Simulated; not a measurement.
## LiNbO3 (R3c): G0W0 against the exchange fraction of its start

How do the start's gap and the G0W0 gap of LiNbO3 (R3c) follow the exact-exchange fraction?

Main program and level: unnamed code; G0W0 on a series of starts, plane waves, PAW.

## 1. The starting structure

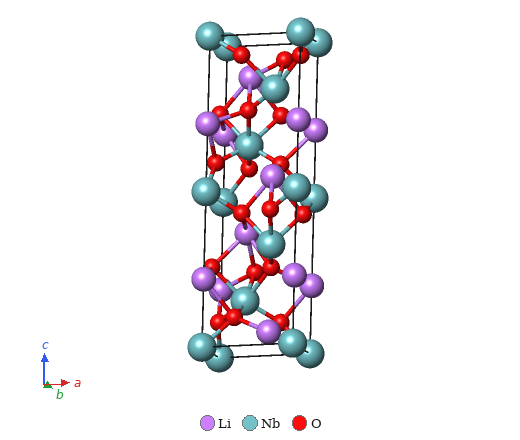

Start, viewed slightly off an axis; lithium purple, niobium teal, oxygen red. This picture shows the conventional cell, with its axes. Bonds to atoms that aren't drawn are left out. Some periodic images of atoms are drawn too.

The cell and positions come from the Crystallography Open Database and are kept as given unless a step says otherwise.

## 2. Start PBE

Now the one-shot GW correction: screening in the RPA, then the self-energy of the levels asked for. This step takes PAW set soft_1 files.

This step: G0W0 on PBE, plane waves, PAW; PAW set soft_1.

File input.yaml:

```yaml
crystal:
  lattice:
    - [2.5758, 1.4871388234, 4.623]
    - [-2.5758, 1.4871388234, 4.623]
    - [0.0, -2.9742776468, 4.623]
  atoms:
    - { symbol: Li, position: [0.2815, 0.2815, 0.2815] }
    - { symbol: Li, position: [0.7815, 0.7815, 0.7815] }
    - { symbol: Nb, position: [5.5e-05, 5.5e-05, 5.5e-05] }
    - { symbol: Nb, position: [0.500055, 0.500055, 0.500055] }
    - { symbol: O, position: [0.11231, 0.35836, 0.71959] }
    - { symbol: O, position: [0.71959, 0.11231, 0.35836] }
    - { symbol: O, position: [0.35836, 0.71959, 0.11231] }
    - { symbol: O, position: [0.21959, 0.85836, 0.61231] }
    - { symbol: O, position: [0.85836, 0.61231, 0.21959] }
    - { symbol: O, position: [0.61231, 0.21959, 0.85836] }
kpoints:
  mp_grid: { grid: [4, 4, 4] }
hamiltonian:
  xc: pbe
  pseudopotentials: { kind: paw, paw: { folder: soft_1 } }
scf:
  occupations: { method: fixed }
gw:
  n_empty_bands: 443
  ecut_chi: 150.0
  qp_bands: [v3, c3]
  qp_kpoints: band_edges
  screening: { model: contour_deformation }
```

On the command line:

```sh
$ dft run input.yaml --threads 3 --pin off --max-ram 92160MiB --backend cuda --events-out ev --progress --plain --runs-dir out --devices 1 --max-vram 13GiB
```

Numbers of over 12 decimals in the logs are rounded to 6 here.

Output:

```text
GPUs: using 1 of 1 available (devices: 1).
Engine: dft, x86_64-unknown-linux-gnu
Pseudopotentials: kind: paw
Pseudopotential: Li, paw, valence charge 3, recommended cutoff 420 eV (normal), soft_1/Li.paw
Pseudopotential: Nb, paw, valence charge 13, recommended cutoff 420 eV (normal), soft_1/Nb.paw
Pseudopotential: O, paw, valence charge 6, recommended cutoff 420 eV (normal), soft_1/O.paw
Functional definition: PBE
  parameter kappa = 0.804
  parameter beta = 0.066725
  exchange = pbe_x(kappa = kappa, mu = beta*pi^2/3)
  correlation = pbe_c(beta = beta)
device memory: the entry about to start is reckoned to put 2.4 GiB on a device that reports 42.7 GiB free (of which the cap on the GPU budget leaves the run 13.0 GiB)
GPU FFT provider: cuFFT
GPU libraries: cuBLAS 13.8.2, cuFFT 12.4.0, cuSOLVER 12.3.4
Crystal: 10 atoms, lattice volume = 106.252 Å³
Basis set: ecut = 420 eV, 2091 PW (Γ)
Bands: 44, of which v1, the nominal top of the filled ones, is band 34 counted from 1 (33 counted from 0)
Symmetry: 6 space group operations
Space group: R3c (ITA 161), of the structure as read, at distance tolerance 4.7e-5 Å
k-points: 13 of 64 (time reversal used)
Non-local potential: Li, projectors of the file, l = 0: 3, l = 1: 2, l = 2: 1
Non-local potential: Nb, projectors of the file, l = 0: 3, l = 1: 2, l = 2: 2, l = 3: 1
Non-local potential: O, projectors of the file, l = 0: 2, l = 1: 2, l = 2: 1
PAW form: soft (Blöchl's): semilocal exchange-correlation on the pseudo side does not see the compensation charge
PAW one-centre angular grid: Li, 110 points (default); XC on 96 Gauss nodes
PAW one-centre angular grid: Nb, 590 points (default); XC on 64 Gauss nodes
PAW one-centre angular grid: O, 110 points (default); XC on 64 Gauss nodes
Initial density: superposition of atomic densities (chi_scale 0.1, normalization cell, long waves kept (reshape's long-wave potential 0.00 eV rms))
Initial wavefunctions: pseudopotential atomic-orbital guess
GPU buffer pool allocated for 64000 grid points (all kernels)
GPU transforms: local potential and band sums: pruned to the plane-wave sphere, on 40×40×40
Functional: x = pbe(κ = 0.804, μ = 0.219515), c = pbe(β = 0.066725)
SCF iter   1: F=—  HF=-12931.266377 eV  |F-HF|=—  |Δ(HF+E_count)|=         —  Δρ=9.52e-2  dr2=9.94e0  ethr=3.10e-3  ⟨swp⟩=4.0  Hψ=2010  notcnv=0  defer=61
preconditioner: auto → Resta (q_TF=auto, 2.533 Å⁻¹)  ε∞=4.9  [insulator: Δε(μ)=4.999 eV  Ē_g=12.681 eV  n_scr=26 (ndim 8)  ℏωp=25.0 eV  f_vac=0.000  ε∞_Penn≈4.9]
SCF iter   2: F=—  HF=-12929.577406 eV  |F-HF|=—  |Δ(HF+E_count)|=    1.69e0  Δρ=4.65e-2  dr2=9.81e-1  ethr=3.10e-3  ⟨swp⟩=2.0  Hψ=1069  notcnv=0  defer=60
SCF iter   3: F=—  HF=-12929.501929 eV  |F-HF|=—  |Δ(HF+E_count)|=   7.55e-2  Δρ=2.20e-2  dr2=3.21e-1  ethr=1.44e-3  ⟨swp⟩=2.0  Hψ=791  notcnv=0  defer=96
SCF iter   4: F=—  HF=-12929.519468 eV  |F-HF|=—  |Δ(HF+E_count)|=   1.75e-2  Δρ=9.52e-3  dr2=5.87e-2  ethr=4.73e-4  ⟨swp⟩=2.0  Hψ=549  notcnv=0  defer=104
SCF iter   5: F=—  HF=-12929.528048 eV  |F-HF|=—  |Δ(HF+E_count)|=   8.58e-3  Δρ=2.18e-3  dr2=3.77e-3  ethr=8.63e-5  ⟨swp⟩=3.0  Hψ=991  notcnv=0  defer=104
SCF iter   6: F=—  HF=-12929.529167 eV  |F-HF|=—  |Δ(HF+E_count)|=   1.12e-3  Δρ=3.15e-4  dr2=1.25e-4  ethr=5.54e-6  ⟨swp⟩=2.0  Hψ=766  notcnv=0  defer=104
SCF iter   7: F=—  HF=-12929.529230 eV  |F-HF|=—  |Δ(HF+E_count)|=   6.33e-5  Δρ=4.91e-5  dr2=3.19e-6  ethr=1.84e-7  ⟨swp⟩=2.0  Hψ=793  notcnv=0  defer=50
SCF iter   8: F=—  HF=-12929.529234 eV  |F-HF|=—  |Δ(HF+E_count)|=   3.45e-6  Δρ=9.11e-6  dr2=1.05e-7  ethr=4.70e-9  ⟨swp⟩=2.2  Hψ=885  notcnv=0  defer=49
SCF iter   9: F=-12929.529234 eV  HF=-12929.529234 eV  |F-HF|=2.78e-9  |Δ(HF+E_count)|=   1.64e-7  Δρ=1.91e-6  dr2=4.01e-9  ethr=1.47e-10  ⟨swp⟩=9.2  Hψ=1875  notcnv=0
SCF 1 converged in 9 iterations: F = -12929.529234 eV  dr2 = 4.01e-9
[...]
device memory: the entry about to start is reckoned to put 3.1 GiB on a device that reports 42.7 GiB free (of which the cap on the GPU budget leaves the run 13.0 GiB)
NSCF: frozen V_eff on 13 k-points
[...]
device memory: the entry about to start is reckoned to put 6.4 GiB on a device that reports 42.7 GiB free (of which the cap on the GPU budget leaves the run 13.0 GiB)
NSCF: frozen V_eff on 13 k-points
G₀W₀ screening: q 1/13
[... further progress lines ...]
device memory: the entry about to start is reckoned to put 0.7 GiB on a device that reports 44.1 GiB free (of which the cap on the GPU budget leaves the run 13.0 GiB)
NSCF: frozen V_eff on 1 k-points
device memory: the entry about to start is reckoned to put 0.7 GiB on a device that reports 44.1 GiB free (of which the cap on the GPU budget leaves the run 13.0 GiB)
NSCF: frozen V_eff on 1 k-points
device memory: the entry about to start is reckoned to put 0.7 GiB on a device that reports 44.1 GiB free (of which the cap on the GPU budget leaves the run 13.0 GiB)
NSCF: frozen V_eff on 1 k-points
SCF converged after 9 iterations
Free energy (F): -12929.529234 eV
Harris-Foulkes:  -12929.529234 eV  (|F-HF|=2.78e-9)
Internal energy: -12929.529234 eV  (E = F + TS)
E sigma→0 (E₀):  -12929.529234 eV
Fermi energy:    7.227932 eV
--- Per-component energies (eV) ---
  E_band       = -524.419154
  E_kinetic    = 1794.698019
  E_local      = -4202.320460  (includes V_loc(G=0)·N_el)
  E_nonlocal   = 453.140253
  E_hartree    = 1466.289269
  E_xc         = -782.158574
  E_vxc        = -976.368759  (∫ρ·V_xc dr)
  E_paw        = -7185.268672  (= ΣΔE_a)
  E_vpaw       = -526.151540  (= ΣTr[D̂ρ^β])
  E_aug_tail   = 0.005261  (compensation charges beyond the density's cutoff)
  E_ewald      = -4473.914330
  E_smearing   = -0.000000  (= −TS)
  E_closure    = -0.000000  (closes the sum)
  Σ components = -12929.529234   (vs F -12929.529234, Δ=0.00e0)
--- Band table (eV; the first three rows and the last of 13) ---
  k-point 0: bands = [... 30 lower, 6.5393, 6.7578, 7.2279, 7.2279, 10.8490, 10.8490, 11.3180, 12.4303, ... 6 higher]
  k-point 1: bands = [... 30 lower, 6.7637, 6.8301, 7.0270, 7.1532, 10.8983, 11.0123, 11.4519, 12.1605, ... 6 higher]
  k-point 2: bands = [... 30 lower, 6.9386, 6.9386, 7.0139, 7.0139, 11.1552, 11.1552, 11.9774, 11.9774, ... 6 higher]
  k-point 12: bands = [... 30 lower, 6.9163, 6.9163, 6.9163, 6.9163, 11.9014, 11.9014, 12.0999, 12.0999, ... 6 higher]
--- G₀W₀: contour deformation, 6 samples at zero and on the imaginary axis and 1 off it, 64 q-points, 443 empty bands' worth ---
  eigenvalues of the whole cell's RPA ε∞ on this k-mesh (on a slab, of 1 + 4πα/V) = 4.9410, 5.1526, 5.1526; static W/v taken at q = 0 is 0.196663
  bands read: the sum over 477 bands ends inside a degenerate multiplet in 4 slots, whose members it reads at an even weight; the widest, k=2: bands 477 to 478 (counted from 1) at 1/2 each
  gw.qp_kpoints: band_edges: 13 of 13 stored k-points solved, in 1 pass; an edge of the gap read off the rows below is read off those points alone
    ik  band        ε_KS         Σx   Σc(E_QP)       V_xc       Z   E_QP_lin       E_QP  E_QP is
     0    32      6.7578   -25.9670     4.7445   -20.5814  0.7318     6.1090     6.1167  root
     0    33      7.2279   -25.7868     4.5451   -20.6816  0.7313     6.6625     6.6679  root
     0    34      7.2279   -25.7868     4.5451   -20.6816  0.7313     6.6625     6.6679  root
     0    35     10.8490   -13.7809    -4.9206   -19.6755  0.7744    11.8358    11.8230  root
     0    36     10.8490   -13.7809    -4.9206   -19.6755  0.7744    11.8358    11.8230  root
     0    37     11.3180   -14.0311    -4.9119   -19.9127  0.7668    12.3019    12.2877  root
     1    32      6.8301   -25.6584     4.5561   -20.5040  0.7307     6.2252     6.2318  root
     1    33      7.0270   -25.4550     4.5644   -20.3005  0.7290     6.4306     6.4369  root
     1    34      7.1532   -25.8241     4.5616   -20.6895  0.7309     6.5745     6.5802  root
     1    35     10.8983   -13.8518    -4.9722   -19.8021  0.7737    11.8893    11.8763  root
     1    36     11.0123   -13.7941    -4.9396   -19.7165  0.7728    12.0085    11.9951  root
     1    37     11.4519   -14.1059    -5.0581   -20.1719  0.7656    12.4755    12.4598  root
     2    32      6.9386   -25.7720     4.5813   -20.5967  0.7312     6.3384     6.3447  root
     2    33      7.0139   -25.6985     4.5967   -20.5085  0.7298     6.4142     6.4206  root
[...]
12    33      6.9163   -25.5578     4.5835   -20.3797  0.7288     6.3151     6.3217  root
    12    34      6.9163   -25.5578     4.5835   -20.3797  0.7288     6.3151     6.3217  root
    12    35     11.9014   -13.8561    -5.3476   -20.2080  0.7584    12.9234    12.9057  root
    12    36     11.9014   -13.8561    -5.3476   -20.2080  0.7584    12.9234    12.9057  root
    12    37     12.0999   -14.7308    -5.2905   -21.0986  0.7521    13.1988    13.1772  root
```

Run time: 25 s. Hardware: 1 × NVIDIA H100 80GB HBM3 (shared by 6 runs) with 3 threads of AMD EPYC 7R13 (Zen 3), shared host; peak memory 1.7 GiB.

Reading the cycles: dr2 is the Hartree energy of the density residual (eV), the measure of convergence; HF is the Harris–Foulkes estimate of the energy, which meets the free energy F at convergence.

Numbers from this step:

* bands summed: 477
* RPA ε∞ on this mesh (eigenvalues): 4.941, 5.153, 5.153
* plane waves in the screening matrix: 453
* q-points in the mesh: 64
* G0W0 gap on the mesh: 5.153 eV
* k of the valence top: 0, 0, 0
* k of the conduction bottom: 0, 0.25, -0.5
* starting gap on the mesh: 3.619 eV
* Z at the valence top: 0.7313
* Z at the conduction bottom: 0.7756
* least direct G0W0 gap on the computed points: 5.155 eV

The gap on the mesh goes from 3.62 eV to 5.15 eV, a correction of +1.53 eV. Between the two edge states, bare exchange in place of the xc potential would open the gap by 11.05 eV, and correlation takes back 9.51 eV.

## 3. Start PBE with 35 % screened exact exchange

The share of exact exchange in the start is moved, to follow start and result together. These starts are built on PBE, whatever the semilocal base run was.

This step: G0W0 on PBE, screened, (fraction 0.35, omega 0.2078 1/A), plane waves, PAW; PAW set soft_1.

input.yaml, as its differences from that of step 2:

```diff
@@ -19,3 +19,6 @@
 hamiltonian:
-  xc: pbe
+  xc:
+    exchange: pbe
+    correlation: pbe
+    exx: { coeff: 0.35, omega: 0.2078 }
   pseudopotentials: { kind: paw, paw: { folder: soft_1 } }
```

Output:

```text
GPUs: using 1 of 1 available (devices: 1).
[...]
davidson cushion auto → on  (no smearing: the cushion is to keep the highest requested band from converging to the state above it; pin scf.eigensolver.cushion to override)
[...]
GPU FFT provider: cuFFT
GPU libraries: cuBLAS 13.8.2, cuFFT 12.4.0, cuSOLVER 12.3.4
Crystal: 10 atoms, lattice volume = 106.252 Å³
Basis set: ecut = 420 eV, 2091 PW (Γ)
Bands: 44, of which v1, the nominal top of the filled ones, is band 34 counted from 1 (33 counted from 0)
Symmetry: 6 space group operations
[...]
k-points: 13 of 64 (time reversal used)
[...]
GPU buffer pool allocated for 64000 grid points (all kernels)
[...]
SCF iter   1: F=—  HF=-12931.184997 eV  |F-HF|=—  |Δ(HF+E_count)|=         —  Δρ=9.50e-2  dr2=1.01e1  ethr=1.00e-1  ⟨swp⟩=4.1  Hψ=1752  notcnv=0
[...]
0    32      5.1015   -25.9882     4.0011   -22.3402  0.7861     5.4533     5.4545  root
     0    33      5.6632   -25.8454     3.9460   -22.2781  0.7847     6.0406     6.0419  root
     0    34      5.6632   -25.8454     3.9460   -22.2781  0.7847     6.0406     6.0419  root
     0    35     11.3573   -13.0142    -4.6743   -18.1893  0.8199    11.8600    11.8581  root
     0    36     11.3573   -13.0142    -4.6743   -18.1893  0.8199    11.8600    11.8581  root
     0    37     11.8706   -13.2040    -4.6665   -18.3637  0.8144    12.3659    12.3639  root
     1    32      5.2093   -25.7800     3.9378   -22.1993  0.7847     5.5652     5.5664  root
     1    33      5.4439   -25.5397     3.9543   -21.9415  0.7832     5.7988     5.8000  root
[...]
12    34      5.3040   -25.6344     3.9681   -22.0249  0.7831     5.6613     5.6626  root
    12    35     12.5665   -13.2090    -4.9356   -18.6071  0.8079    13.0310    13.0290  root
    12    36     12.5665   -13.2090    -4.9356   -18.6071  0.8079    13.0310    13.0290  root
    12    37     12.7748   -14.0693    -4.8944   -19.5052  0.8035    13.3192    13.3163  root
[key lines of the parts left out:]
Free energy (F): -12934.124627 eV
Fermi energy:    5.663158 eV
```

Elapsed: 92 s, on 1 × NVIDIA H100 80GB HBM3 (shared by 6 runs) with 3 threads; peak memory 2.1 GiB; 2.3 min of CPU time.

Numbers from this step:

- bands summed: 477
- RPA ε∞ on this mesh (eigenvalues): 3.585, 3.748, 3.748
- plane waves in the screening matrix: 453
- q-points in the mesh: 64
- G0W0 gap on the mesh: 5.812 eV
- k of the valence top: 0, 0, 0
- k of the conduction bottom: 0, 0.25, -0.5
- starting gap on the mesh: 5.694 eV
- Z at the valence top: 0.7847
- Z at the conduction bottom: 0.8207
- least direct G0W0 gap on the computed points: 5.816 eV

Against the run with 4×4×4 mesh, 443 empty bands, screening to 150 eV, PAW set soft_1 files on PBE, the gap moves by +0.66 eV, while the start moved by +2.07 eV.

## 4. Start PBE with 40 % screened exact exchange

This step: G0W0 on PBE, screened, (fraction 0.4, omega 0.2078 1/A), plane waves, PAW; PAW set soft_1.

input.yaml, as its differences from that of step 3:

```diff
@@ -22,3 +22,3 @@
     correlation: pbe
-    exx: { coeff: 0.35, omega: 0.2078 }
+    exx: { coeff: 0.4, omega: 0.2078 }
   pseudopotentials: { kind: paw, paw: { folder: soft_1 } }
```

Output:

```text
GPUs: using 1 of 1 available (devices: 1).
[...]
GPU FFT provider: cuFFT
GPU libraries: cuBLAS 13.8.2, cuFFT 12.4.0, cuSOLVER 12.3.4
Crystal: 10 atoms, lattice volume = 106.252 Å³
Basis set: ecut = 420 eV, 2091 PW (Γ)
Bands: 44, of which v1, the nominal top of the filled ones, is band 34 counted from 1 (33 counted from 0)
Symmetry: 6 space group operations
[...]
k-points: 13 of 64 (time reversal used)
[...]
1    32      4.9681   -25.7962     3.8581   -22.4544  0.7913     5.4820     5.4844  root
     1    33      5.2069   -25.5534     3.8761   -22.1916  0.7897     5.7189     5.7213  root
[...]
12    34      5.0628   -25.6467     3.8892   -22.2758  0.7896     5.5786     5.5810  root
    12    35     12.6736   -13.1185    -4.8787   -18.3671  0.8139    13.0446    13.0435  root
    12    36     12.6736   -13.1185    -4.8787   -18.3671  0.8139    13.0446    13.0435  root
    12    37     12.8831   -13.9772    -4.8397   -19.2651  0.8096    13.3331    13.3313  root
[key lines of the parts left out:]
Free energy (F): -12934.890798 eV
Fermi energy:    5.428144 eV
```

Elapsed: 86 s, on 1 × NVIDIA H100 80GB HBM3 (shared by 6 runs) with 3 threads; peak memory 2.1 GiB; 1.9 min of CPU time.

This step gave:

```yaml
bands_summed: 477
rpa_eps_infinity_on_this_mesh_eigenvalues: 3.455, 3.611, 3.611
plane_waves_in_the_screening_matrix: 453
g0w0_gap_on_the_mesh: 5.895 eV
k_of_the_valence_top: 0, 0, 0
k_of_the_conduction_bottom: 0, 0.25, -0.5
starting_gap_on_the_mesh: 6.017 eV
least_direct_g0w0_gap_on_the_computed_points: 5.899 eV
```

Against the run with 4×4×4 mesh, 443 empty bands, screening to 150 eV, PAW set soft_1 files on PBE with 35 % screened exact exchange, the gap moves by +0.08 eV, while the start moved by +0.32 eV.

## 5. Start PBE with 50 % screened exact exchange

This step: G0W0 on PBE, screened, (fraction 0.5, omega 0.2078 1/A), plane waves, PAW; PAW set soft_1.

input.yaml, as its differences from that of step 4:

```diff
@@ -22,3 +22,3 @@
     correlation: pbe
-    exx: { coeff: 0.4, omega: 0.2078 }
+    exx: { coeff: 0.5, omega: 0.2078 }
   pseudopotentials: { kind: paw, paw: { folder: soft_1 } }
```

Output:

```text
GPUs: using 1 of 1 available (devices: 1).
[...]
GPU FFT provider: cuFFT
GPU libraries: cuBLAS 13.8.2, cuFFT 12.4.0, cuSOLVER 12.3.4
Crystal: 10 atoms, lattice volume = 106.252 Å³
Basis set: ecut = 420 eV, 2091 PW (Γ)
Bands: 44, of which v1, the nominal top of the filled ones, is band 34 counted from 1 (33 counted from 0)
Symmetry: 6 space group operations
[...]
k-points: 13 of 64 (time reversal used)
[...]
1    32      4.4788   -25.8284     3.7046   -22.9736  0.8036     5.3231     5.3286  root
     1    33      4.7250   -25.5815     3.7256   -22.7027  0.8021     5.5663     5.5718  root
[...]
12    34      4.5726   -25.6720     3.7370   -22.7886  0.8020     5.4205     5.4261  root
    12    35     12.8964   -12.9389    -4.7661   -17.8797  0.8251    13.0715    13.0712  root
    12    36     12.8964   -12.9389    -4.7661   -17.8797  0.8251    13.0715    13.0712  root
    12    37     13.1084   -13.7949    -4.7312   -18.7768  0.8211    13.3595    13.3590  root
[key lines of the parts left out:]
Free energy (F): -12936.501032 eV
Fermi energy:    4.949881 eV
```

Run time: 98 s. Hardware: 1 × NVIDIA H100 80GB HBM3 (shared by 6 runs) with 3 threads; peak memory 2.2 GiB.

This step gave:

```
bands summed                                 : 477
RPA ε∞ on this mesh (eigenvalues)            : 3.226, 3.367, 3.367
plane waves in the screening matrix          : 453
G0W0 gap on the mesh                         : 6.054 eV
k of the valence top                         : 0, 0, 0
k of the conduction bottom                   : 0, 0.25, -0.5
starting gap on the mesh                     : 6.683 eV
least direct G0W0 gap on the computed points : 6.057 eV
```

Against the run with 4×4×4 mesh, 443 empty bands, screening to 150 eV, PAW set soft_1 files on PBE with 40 % screened exact exchange, the gap moves by +0.16 eV, while the start moved by +0.67 eV.

(Continued in part 2 of 2.)

[Paths, hosts, dates, memory and timing lines, banners, echoed tables and standing remarks are left out of the program output.]

[Logs are printed without paths, hosts, clocks, repeated set-up lines and the standing remarks that a program may print on its own settings, such as how far it seeks lower states.]

[Runs of the session that timed out or met a known fault of the program may be left out.]

[Cells called generated may have been cut or substituted from an entry of the Crystallography Open Database or the Materials Project.]

[Hosts, paths, dates, database ids (printed as entryN), source tags and the programs' standing remarks are cut or masked in the printed files.]
